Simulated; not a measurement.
## Run report: C₂H₈ClNSi, molecular dynamics (part 1 of 3)

System: C₂H₈ClNSi, SMILES CCN[SiH2]Cl.
Method: RKS PBE-d3bjatm/6-31G*.

The geometry comes from this level: PBE0-D4/def2-TZVP. Figures and captions count atoms from 1; the log counts them from 0 in places.

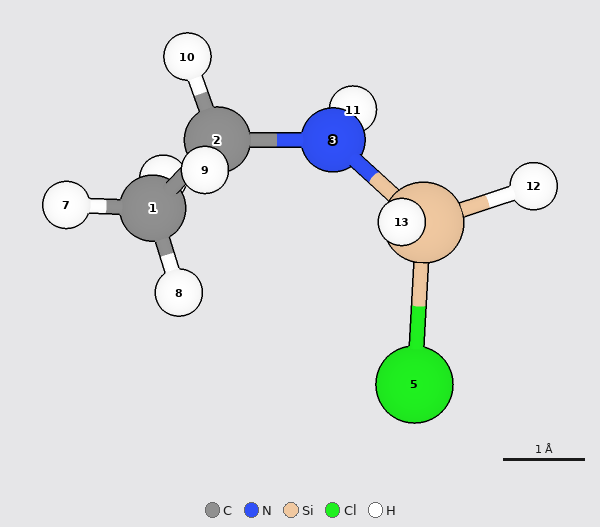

Figure 1. The structure as given in the input (ball-and-stick view, seen at a tilt; atoms are numbered from 1 in the order of the input). Bond lengths as drawn: Cl–Si 2.08 Å, C–C 1.52 Å, C–H 1.09 to 1.10 Å, C–N 1.45 Å, H–N 1.01 Å, H–Si 1.48 Å and N–Si 1.70 Å.

**Results in brief**

- outcome: finished
- mean temperature over the second half: 167 K
- trajectory: 30 steps, 15 fs
- ensemble: nve
- temperature in the input: 300 K
- time step: 0.5 fs
- potential energy (last step): −24081.5819 eV
- mean-field energy (last step): −24081.2801 eV
- dispersion energy (last step): −0.3018 eV
- SCF solution under orbital rotations (last step): stable
- largest force (length of the vector) (last step): 1.679 eV/Å
- dipole moment (last step): 2.63 D
- hardware: 4 threads of Intel Xeon @ 2.80GHz, 23 GiB of memory available, shared host
- wall time: 30 s (CPU time 1.8 min)
- peak memory: 0.6 GiB

**Notes**

So short a trajectory is not equilibrated.

**The input**
```yaml
crystal:
  periodic: [false, false, false]
  atoms:
    - {symbol: C, position_ang: [-0.399599, -0.157466, 1.707857]}
    - {symbol: C, position_ang: [0.420059, 0.626800, 0.698340]}
    - {symbol: N, position_ang: [-0.170998, 0.676160, -0.627847]}
    - {symbol: Si, position_ang: [0.227134, -0.376287, -1.896991]}
    - {symbol: Cl, position_ang: [-0.428310, -2.333361, -1.662596]}
    - {symbol: H, position_ang: [-1.393321, 0.283076, 1.827798]}
    - {symbol: H, position_ang: [0.085914, -0.156445, 2.687217]}
    - {symbol: H, position_ang: [-0.527832, -1.192459, 1.384591]}
    - {symbol: H, position_ang: [1.415220, 0.180539, 0.603076]}
    - {symbol: H, position_ang: [0.580347, 1.648536, 1.060993]}
    - {symbol: H, position_ang: [-1.076669, 1.120691, -0.647956]}
    - {symbol: H, position_ang: [-0.411698, 0.126137, -3.132588]}
    - {symbol: H, position_ang: [1.700150, -0.480522, -1.986897]}
basis:
  gaussian: {orbitals: "6-31G*"}
hamiltonian: {xc: {name: PBE}, dispersion: d3bjatm}
md: {timestep: 0.5 fs, n_steps: 30, ensemble: nve, temperature: 300, initial_velocities: maxwell_boltzmann, seed: 789}
```

Launched with:
```bash
dft run in.yaml --threads 4 --pin off --events-out ev --progress --plain --max-ram 10444MiB
```

**Output**
```
Functional definition: PBE
  name "PBE"
  cite "Perdew, Burke & Ernzerhof, Phys. Rev. Lett. 77, 3865 (1996) doi:10.1103/PhysRevLett.77.3865"
  parent pbe
  parameter kappa = 0.804
  parameter beta = 0.06672455060314922
  exchange = pbe_x(kappa = kappa, mu = beta*pi^2/3)
  correlation = pbe_c(beta = beta)
1303 factors; their error is unknown
mean field evaluation 1: about -24071.1749 eV, gradient 6.8e1 eV
mean field evaluation 2: about -24036.6842 eV, gradient 1.3e2 eV
mean field evaluation 4: about -24081.2727 eV, gradient 8.9e0 eV
mean field evaluation 8: about -24081.4562 eV, gradient 1.7e-1 eV
mean field evaluation 16: about -24081.3644 eV, gradient 3.2e-3 eV
mean field -24081.36436470 eV, -884.9738174679 hartree, gradient 3.3e-5 eV, S^2 0.000000; 0 other end points of the search recorded, 0 dependent functions left out
the calculation of the forces begins
reference -24081.36439754 eV, -884.9738186744 hartree; 29, 29 occupied and 70, 70 virtual orbitals, 1303 factors
md step     0: t =     0.00 fs  T =   300.0 K  F+E_penalty+E_count = -24081.67022577 eV  E_kin = 0.426558 eV  conserved = -24081.24366778 eV  (29 SCF iters)
these checks for a lower state are left out or cut short: starts, cluster_reference, orbital_swaps, neighbouring_geometries, increment
1303 factors; their error is unknown
mean field -24081.35423798 eV, -884.9734453176 hartree, gradient 9.7e-6 eV, S^2 0.000000; 0 other end points of the search recorded, 0 dependent functions left out
the calculation of the forces begins
reference -24081.35427081 eV, -884.9734465241 hartree; 29, 29 occupied and 70, 70 virtual orbitals, 1303 factors
md step     1: t =     0.50 fs  T =   293.0 K  F+E_penalty+E_count = -24081.66015077 eV  E_kin = 0.416594 eV  conserved = -24081.24355664 eV  (30 SCF iters)
[... from here on the SCF iterations and repeated set-up lines of each step are left out, up to the last step ...]
md step     2: t =     1.00 fs  T =   279.4 K  F+E_penalty+E_count = -24081.64057916 eV  E_kin = 0.397231 eV  conserved = -24081.24334835 eV  (30 SCF iters)
md step     3: t =     1.50 fs  T =   261.4 K  F+E_penalty+E_count = -24081.61478720 eV  E_kin = 0.371661 eV  conserved = -24081.24312580 eV  (30 SCF iters)
md step     4: t =     2.00 fs  T =   241.4 K  F+E_penalty+E_count = -24081.58627376 eV  E_kin = 0.343307 eV  conserved = -24081.24296693 eV  (30 SCF iters)
md step     5: t =     2.50 fs  T =   221.3 K  F+E_penalty+E_count = -24081.55757138 eV  E_kin = 0.314666 eV  conserved = -24081.24290583 eV  (30 SCF iters)
md step     6: t =     3.00 fs  T =   201.7 K  F+E_penalty+E_count = -24081.52971804 eV  E_kin = 0.286798 eV  conserved = -24081.24291977 eV  (30 SCF iters)
md step     7: t =     3.50 fs  T =   182.6 K  F+E_penalty+E_count = -24081.50257711 eV  E_kin = 0.259625 eV  conserved = -24081.24295236 eV  (30 SCF iters)
md step     8: t =     4.00 fs  T =   163.7 K  F+E_penalty+E_count = -24081.47567701 eV  E_kin = 0.232726 eV  conserved = -24081.24295142 eV  (31 SCF iters)
md step     9: t =     4.50 fs  T =   145.0 K  F+E_penalty+E_count = -24081.44900557 eV  E_kin = 0.206109 eV  conserved = -24081.24289670 eV  (31 SCF iters)
md step    10: t =     5.00 fs  T =   127.0 K  F+E_penalty+E_count = -24081.42334767 eV  E_kin = 0.180547 eV  conserved = -24081.24280103 eV  (31 SCF iters)
md step    11: t =     5.50 fs  T =   110.7 K  F+E_penalty+E_count = -24081.40012441 eV  E_kin = 0.157430 eV  conserved = -24081.24269423 eV  (31 SCF iters)
md step    12: t =     6.00 fs  T =    97.3 K  F+E_penalty+E_count = -24081.38096438 eV  E_kin = 0.138361 eV  conserved = -24081.24260320 eV  (31 SCF iters)
md step    13: t =     6.50 fs  T =    87.7 K  F+E_penalty+E_count = -24081.36729409 eV  E_kin = 0.124752 eV  conserved = -24081.24254212 eV  (31 SCF iters)
md step    14: t =     7.00 fs  T =    82.7 K  F+E_penalty+E_count = -24081.36010786 eV  E_kin = 0.117595 eV  conserved = -24081.24251264 eV  (31 SCF iters)
md step    15: t =     7.50 fs  T =    82.6 K  F+E_penalty+E_count = -24081.35991620 eV  E_kin = 0.117404 eV  conserved = -24081.24251247 eV  (31 SCF iters)
md step    16: t =     8.00 fs  T =    87.4 K  F+E_penalty+E_count = -24081.36675955 eV  E_kin = 0.124217 eV  conserved = -24081.24254295 eV  (31 SCF iters)
md step    17: t =     8.50 fs  T =    96.8 K  F+E_penalty+E_count = -24081.38017756 eV  E_kin = 0.137567 eV  conserved = -24081.24261056 eV  (31 SCF iters)
md step    18: t =     9.00 fs  T =   110.0 K  F+E_penalty+E_count = -24081.39911302 eV  E_kin = 0.156392 eV  conserved = -24081.24272074 eV  (29 SCF iters)
md step    19: t =     9.50 fs  T =   125.9 K  F+E_penalty+E_count = -24081.42184167 eV  E_kin = 0.178973 eV  conserved = -24081.24286858 eV  (31 SCF iters)
md step    20: t =    10.00 fs  T =   142.8 K  F+E_penalty+E_count = -24081.44606811 eV  E_kin = 0.203037 eV  conserved = -24081.24303132 eV  (31 SCF iters)
md step    21: t =    10.50 fs  T =   159.0 K  F+E_penalty+E_count = -24081.46928799 eV  E_kin = 0.226118 eV  conserved = -24081.24317016 eV  (31 SCF iters)
md step    22: t =    11.00 fs  T =   173.1 K  F+E_penalty+E_count = -24081.48938968 eV  E_kin = 0.246149 eV  conserved = -24081.24324081 eV  (30 SCF iters)
md step    23: t =    11.50 fs  T =   184.3 K  F+E_penalty+E_count = -24081.50531709 eV  E_kin = 0.262101 eV  conserved = -24081.24321579 eV  (30 SCF iters)
md step    24: t =    12.00 fs  T =   193.0 K  F+E_penalty+E_count = -24081.51746644 eV  E_kin = 0.274360 eV  conserved = -24081.24310610 eV  (30 SCF iters)
md step    25: t =    12.50 fs  T =   200.1 K  F+E_penalty+E_count = -24081.52749356 eV  E_kin = 0.284526 eV  conserved = -24081.24296776 eV  (30 SCF iters)
md step    26: t =    13.00 fs  T =   207.2 K  F+E_penalty+E_count = -24081.53745917 eV  E_kin = 0.294582 eV  conserved = -24081.24287677 eV  (30 SCF iters)
md step    27: t =    13.50 fs  T =   215.1 K  F+E_penalty+E_count = -24081.54868980 eV  E_kin = 0.305805 eV  conserved = -24081.24288449 eV  (30 SCF iters)
md step    28: t =    14.00 fs  T =   223.7 K  F+E_penalty+E_count = -24081.56101299 eV  E_kin = 0.318028 eV  conserved = -24081.24298544 eV  (31 SCF iters)
md step    29: t =    14.50 fs  T =   231.9 K  F+E_penalty+E_count = -24081.57282770 eV  E_kin = 0.329702 eV  conserved = -24081.24312613 eV  (31 SCF iters)
these checks for a lower state are left out or cut short: starts, cluster_reference, orbital_swaps, neighbouring_geometries, increment
1303 factors; their error is unknown
mean field -24081.28007580 eV, -884.9707199078 hartree, gradient 1.1e-5 eV, S^2 0.000000; 0 other end points of the search recorded, 0 dependent functions left out
the calculation of the forces begins
reference -24081.28010884 eV, -884.9707211219 hartree; 29, 29 occupied and 70, 70 virtual orbitals, 1303 factors
1303 factors; their error is unknown
mean field evaluation 256: about -24079.9034 eV, gradient 2.4e1 eV
mean field -24081.28007580 eV, -884.9707199078 hartree, gradient 3.8e-5 eV, S^2 0.000000; 1 other end points of the search recorded, 0 dependent functions left out
the calculation of the forces begins
reference -24081.28010884 eV, -884.9707211218 hartree; 29, 29 occupied and 70, 70 virtual orbitals, 1303 factors
md step    30: t =    15.00 fs  T =   238.2 K  F+E_penalty+E_count = -24081.58189625 eV  E_kin = 0.338654 eV  conserved = -24081.24324237 eV  (30 SCF iters)
```

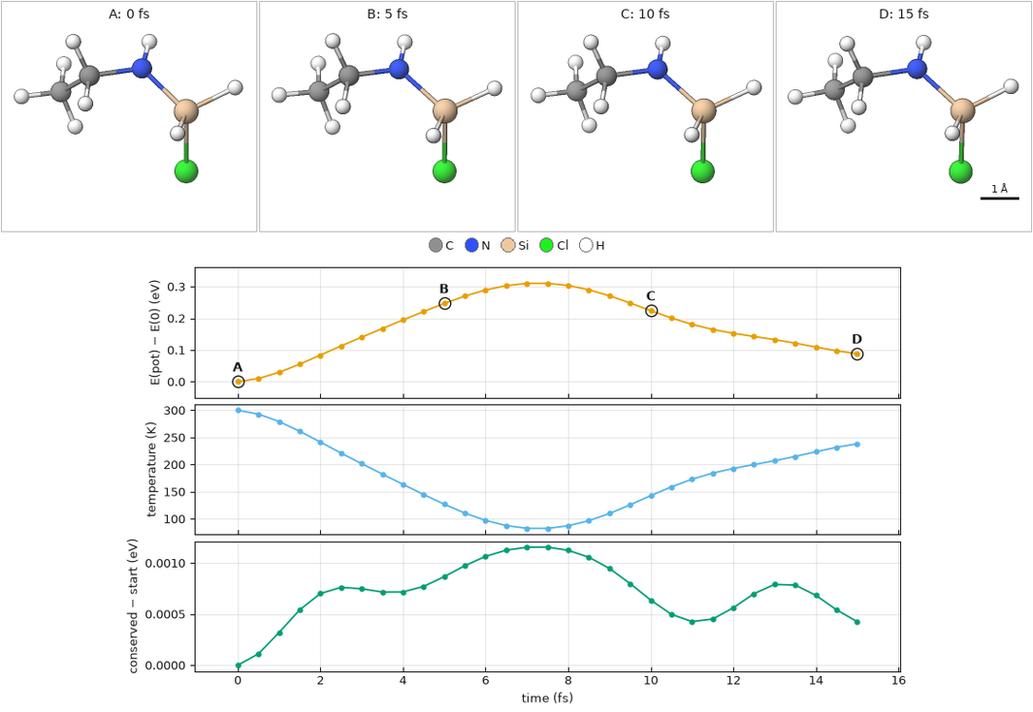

Figure 2. Frames of the molecular dynamics (ball-and-stick, seen at a tilt) above the curves, on which the letters mark them. The trajectory kept here has 31 frames over 15 fs. The temperature starts at 300 K, ranges from 83 to 300 K and averages 167 K over the second half. The potential energy ends 0.088 eV above its first value. The conserved quantity stays within 0.0012 eV. After an unweighted best fit of the last frame on the first, the root-mean-square displacement is 0.07 Å.

```
Total energy: -24081.58192929 eV, -884.9818128188 hartree
Atom 0 at    -0.456942    -0.125668     1.759132 Å, force     1.379652    -0.902031    -0.199562 eV/Å
Atom 1 at     0.446739     0.595102     0.731840 Å, force     0.032520    -0.258191    -0.705358 eV/Å
Atom 2 at    -0.134327     0.670427    -0.642168 Å, force    -0.806014     0.944150     1.129798 eV/Å
Atom 3 at     0.197418    -0.366748    -1.938587 Å, force     0.398403    -0.371659     0.159989 eV/Å
Atom 4 at    -0.406857    -2.335794    -1.660179 Å, force    -0.273003    -0.596865    -0.025015 eV/Å
Atom 5 at    -1.413923     0.367782     1.923048 Å, force    -0.326636     0.222343     0.031421 eV/Å
Atom 6 at     0.129408    -0.157026     2.705048 Å, force    -0.433741     0.067926    -0.002945 eV/Å
Atom 7 at    -0.619291    -1.200555     1.461051 Å, force    -0.050316     0.766905     0.061175 eV/Å
Atom 8 at     1.441092     0.079679     0.641407 Å, force    -0.586153     0.100946     0.058701 eV/Å
Atom 9 at     0.697754     1.622105     1.065662 Å, force    -0.199453    -0.035206     0.041747 eV/Å
Atom 10 at    -1.085922     1.089209    -0.627439 Å, force     0.601029    -0.193778     0.016686 eV/Å
Atom 11 at    -0.517656     0.122961    -3.133514 Å, force    -0.031807     0.172569    -0.270449 eV/Å
Atom 12 at     1.669933    -0.496308    -1.976232 Å, force     0.295518     0.082892    -0.296187 eV/Å
Dipole moment:    -0.038126     0.477782     0.262605 e Å
```

**Trajectory as extended XYZ (Å, eV, eV/Å), 31 frames, from step=0 to step=30**
```
13
Properties=species:S:1:pos:R:3:forces:R:3 step=0 time_fs=0.0 energy=-24081.67023 temperature=300.0
C    -0.3996   -0.1575    1.7079    0.0013  -0.0110   0.0207
C     0.4201    0.6268    0.6983    0.0213  -0.0149   0.1130
N    -0.1710    0.6762   -0.6278    0.2225   0.2758   0.0478
Si    0.2271   -0.3763   -1.8970    0.1393  -0.1077  -0.3242
Cl   -0.4283   -2.3334   -1.6626   -0.1703  -0.5408   0.0270
H    -1.3933    0.2831    1.8278   -0.3402   0.1380   0.0518
H     0.0859   -0.1564    2.6872    0.1519  -0.0024   0.3375
H    -0.5278   -1.1925    1.3846   -0.0451  -0.3489  -0.1061
H     1.4152    0.1805    0.6031    0.3277  -0.1324  -0.0498
H     0.5803    1.6485    1.0610    0.0578   0.3612   0.1162
H    -1.0767    1.1207   -0.6480   -0.5186   0.2476  -0.0099
H    -0.4117    0.1261   -3.1326   -0.1128   0.1241  -0.2159
H     1.7002   -0.4805   -1.9869    0.2653   0.0114  -0.0080
13
Properties=species:S:1:pos:R:3:forces:R:3 step=1 time_fs=0.5 energy=-24081.66015 temperature=293.0
C    -0.4029   -0.1568    1.7091    0.3279  -0.2973  -0.0749
C     0.4195    0.6279    0.6934    0.1408  -0.2609   0.4101
N    -0.1670    0.6744   -0.6245    0.1909   0.2417  -0.2111
Si    0.2254   -0.3756   -1.8982    0.3145  -0.1684  -0.2364
Cl   -0.4273   -2.3328   -1.6626   -0.1857  -0.5577   0.0300
H    -1.3869    0.2779    1.8396   -0.6534   0.2994   0.0460
H     0.0878   -0.1497    2.6869    0.1590  -0.0392   0.3039
H    -0.5362   -1.2005    1.3882    0.0180  -0.0878  -0.0334
H     1.4135    0.1690    0.6066    0.2428  -0.0449  -0.0500
H     0.5809    1.6482    1.0554    0.0875   0.3965   0.1495
H    -1.0705    1.1170   -0.6389   -0.6472   0.3089  -0.0484
H    -0.4180    0.1186   -3.1309   -0.1237   0.1664  -0.2603
H     1.7058   -0.4878   -1.9798    0.1287   0.0431  -0.0249
```
